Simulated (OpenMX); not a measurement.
Input file:

```
from ase.io import read
from ase.calculators.openmx import OpenMX

atoms = read('POSCAR')

def calculator():
    omx = OpenMX(
        label='In',
        command='openmx',
        nohup=True,
        xc='GGA-PBE',
        kpts=(11, 11, 11),
        system_currentdirectory='./',
        data_path='./DFT_DATA13',
        level_of_fileout=1,
        definition_of_atomic_species=[['In', 'In7.0-s3p2d2f1', 'In_PBE13']],
        atoms_speciesandcoordinates_unit='Ang',
        atoms_speciesandcoordinates=[['1', 'In', '0', '0', '0', 6.5, 6.5]],
        scf_spinpolarization='off',
        scf_electronictemperature=580.226,
        scf_energycutoff=500.0,
        scf_maxiter=100,
        scf_eigenvaluesolver='band',
        scf_mixing_type='rmm-diisk',
        scf_init_mixing_weight=0.05,
        scf_min_mixing_weight=0.001,
        scf_max_mixing_weight=0.3,
        scf_mixing_history=25,
        scf_mixing_startpulay=8,
        scf_criterion=1e-08,
    )
    return omx

atoms.calc = calculator()
print('stress_eV_A3', atoms.get_stress().round(8).tolist())
print('forces_eV_A', atoms.get_forces().round(6).tolist())
print('energy_eV', round(atoms.get_potential_energy(), 6))
```

Run with:

```sh
python run.py > run.log
```

Below, planes, directions and counts refer to the conventional cell (a = 3.21 Å, b = 3.25 Å, c = 3.29 Å, α = 110.23°, β = 108.98°, γ = 108.15°).

Space group P-1; a structure from a database of computed crystals, not necessarily the ambient phase; changed on purpose from its base cell (cell strained at random at fixed volume).

Theory: OpenMX Kohn-Sham DFT of a periodic cell, PBE, OpenMX 2013 PBE set in OpenMX 3.8.5.

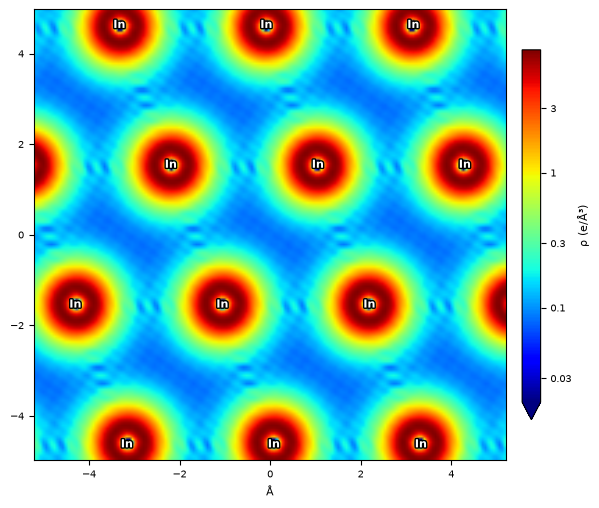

In. Valence electron density on the (100) plane of the conventional cell.

Core electrons are replaced by pseudopotentials, and the valence fields are smoothed inside the atomic spheres.

What does the map show?

- The plane passes through In nuclei.
- In–In (3.25 Å): the density is about 0.18 e/Å³ at the midpoint.
- In–In (3.29 Å): the density is about 0.17 e/Å³ at the midpoint.
- Between the atoms the lowest density in this plane is 0.08 e/Å³.

The PBE single point behind this took 46 s of wall time on one thread of Arm Neoverse V2. The host was shared with other jobs.
